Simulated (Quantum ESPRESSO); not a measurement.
# The crystal structure of VSb₂

VSb₂ in the tetragonal space group I4/mcm, with a = 6.514 Å and c = 5.508 Å. This is the relaxed structure, by PBEsol in Quantum ESPRESSO.

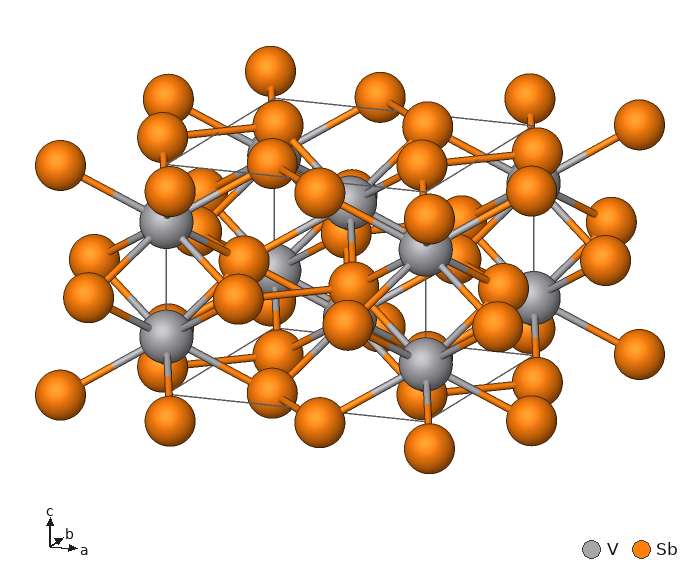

The frame is the conventional cell. Atoms beyond the cell are drawn where they complete the neighbours of those inside.

Each V has eight Sb neighbours, 2.82 Å away, at the corners of a square antiprism. The VSb₈ square antiprisms share faces, edges and corners with one another. Each Sb is bound to one Sb and four V. The bonds link all atoms into one three-dimensional net.

The conventional cell holds 4 formula units in 233.7 Å³, which makes a density of 8.37 g/cm³.

Measured cost: 12 min on 4 MPI ranks of Arm Neoverse V1, shared host (Quantum ESPRESSO's pw.x, cell relaxation, PBEsol, spin-polarised, VSb2, 6 atoms, k-mesh 6×6×6, cutoff 612.3 eV).

[This study's Quantum ESPRESSO runs used version 7.5.]
